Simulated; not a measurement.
# Neighbours in TiBe₂, shell by shell

TiBe₂ (space group Fd3̄m, No. 227), a = 6.371 Å. Cell and atoms were relaxed with PBEsol.

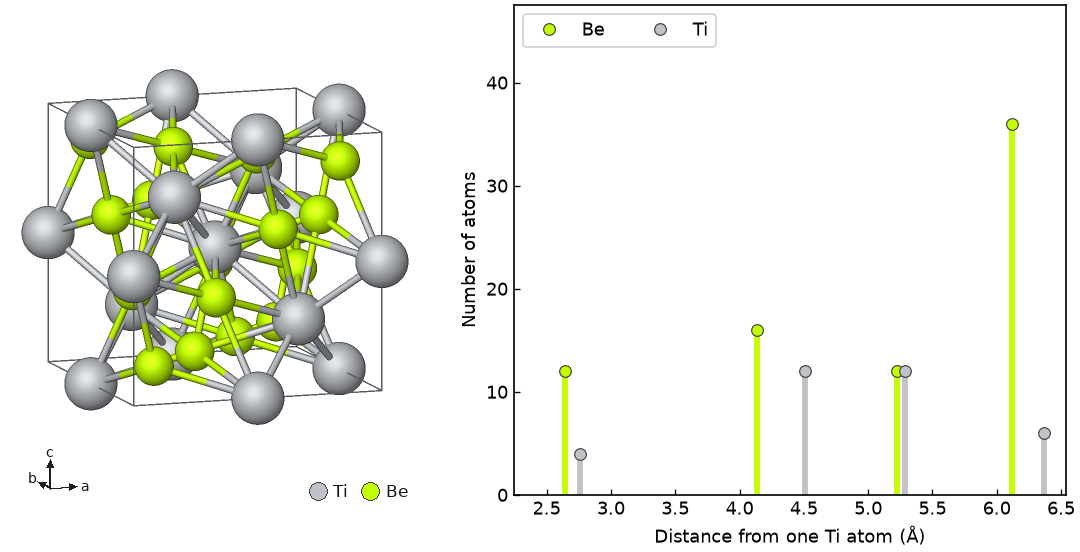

Counting outward from one Ti, the atoms come in shells: 12 Be at 2.64 Å, 4 Ti at 2.76 Å, 16 Be at 4.14 Å and 12 Ti at 4.50 Å. A pair distribution function has its peaks at these distances, each broadened by the atoms' motion. The nearest other Ti atoms lie 2.76 Å away, 1.04 times as far as the first shell.

| distance (Å) | element | atoms |
| --- | --- | --- |
| 2.641 | Be | 12 |
| 2.759 | Ti | 4 |
| 4.138 | Be | 16 |
| 4.505 | Ti | 12 |
| 5.222 | Be | 12 |
| 5.283 | Ti | 12 |
| 6.117 | Be | 36 |
| 6.371 | Ti | 6 |

The structure is taken as given: this run doesn't tell whether it is the form that the compound takes at room conditions.

Run time: 7.1 s on 4 threads of Arm Neoverse V1, shared host (cell relaxation, PBEsol, TiBe2, 6 atoms, k-mesh 12×12×12, cutoff 420 eV).
